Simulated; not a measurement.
# Be on the Si site in SiO₂: how the atoms around it move

Be on the Si site in SiO₂, a crystal with space group P3₁21: charge state −2, in a supercell of 72 atoms. The atoms were relaxed with r²SCAN.

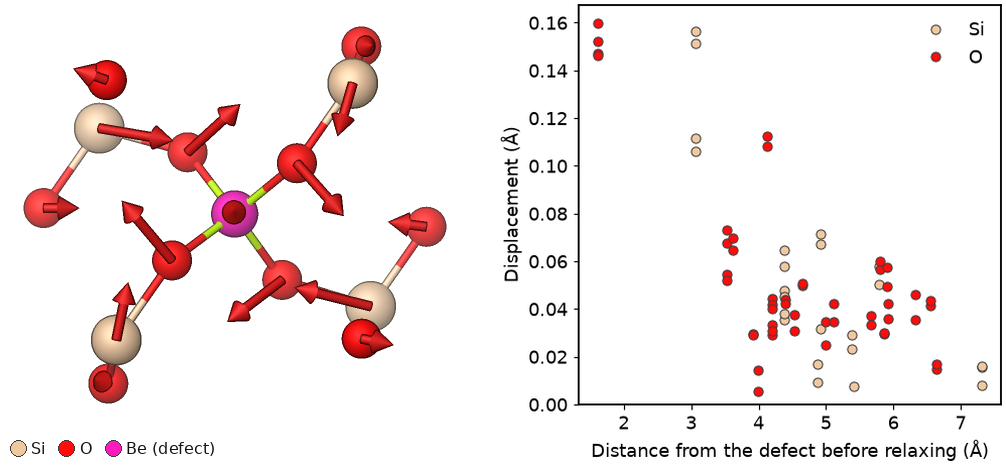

Left: the surroundings of the defect before relaxing, with arrows 9 times as long as the displacements. Right: how far each other atom moves.

The nearest neighbours of the Be atom are four O. Their distance from it grows from 1.61 to 1.63 Å on average. Most of their motion is sideways. The largest displacement of another atom is 0.16 Å; beyond 4.9 Å, half the shortest distance between a defect and its periodic image, no atom moves by more than 0.07 Å.

Cost of the run (relaxation of atoms, r2SCAN, BeSi23O48, 72 atoms, charge -2, k-mesh 1×1×1, cutoff 500 eV): 2.6 min of wall time on 4 threads of Arm Neoverse V1, shared host.
